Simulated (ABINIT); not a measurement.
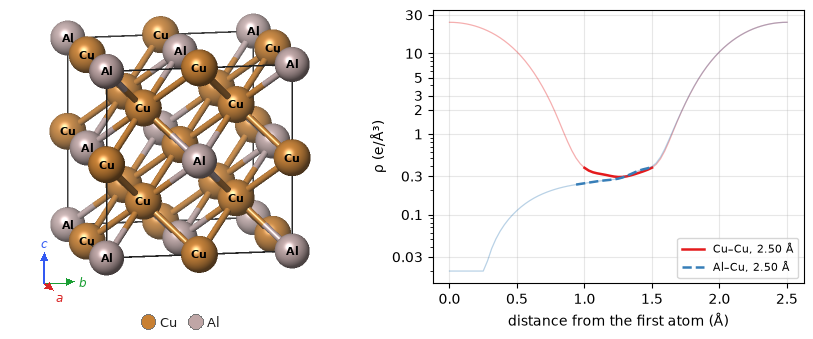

The picture shows: AlCu₃. Valence charge density (pseudo) along straight lines between neighbouring atoms. Thin, pale parts lie inside the atomic spheres. The structure is drawn too.

Space group Fm-3m; a structure from a database of computed crystals, not necessarily the ambient phase; computed pressure about 6 GPa in this cell.

All numbers below come from Kohn-Sham DFT of a periodic cell, PBE, JTH PAW PBE v2.0 in ABINIT 10.8.3.

The density is the valence pseudo-density of a PAW calculation; it isn't the true density close to the nuclei.

```
CELL_PARAMETERS angstrom
5.77602 0.00000 0.00000
0.00000 5.77602 0.00000
0.00000 0.00000 5.77602
ATOMIC_POSITIONS crystal
Cu 0.75000 0.25000 0.25000
Cu 0.25000 0.75000 0.25000
Cu 0.25000 0.25000 0.75000
Cu 0.75000 0.75000 0.75000
Cu 0.25000 0.25000 0.25000
Cu 0.75000 0.75000 0.25000
Cu 0.75000 0.25000 0.75000
Cu 0.25000 0.75000 0.75000
Cu 0.50000 0.00000 0.00000
Cu 0.00000 0.50000 0.00000
Cu 0.00000 0.00000 0.50000
Cu 0.50000 0.50000 0.50000
Al 0.00000 0.00000 0.00000
Al 0.50000 0.50000 0.00000
Al 0.50000 0.00000 0.50000
Al 0.00000 0.50000 0.50000
```

What can be read from the curves?

Answer. Cu–Cu (2.50 Å): ρ at the midpoint is about 0.29 e/Å³.
Al–Cu (2.50 Å): the density is about 0.28 e/Å³ at the midpoint.

Timing: the PBE single point behind this (4 atoms in its input) needed 1.7 min of wall time on one thread of Arm Neoverse V1. Command: `abinit run.abi > log 2>&1`. The host was shared with other jobs.
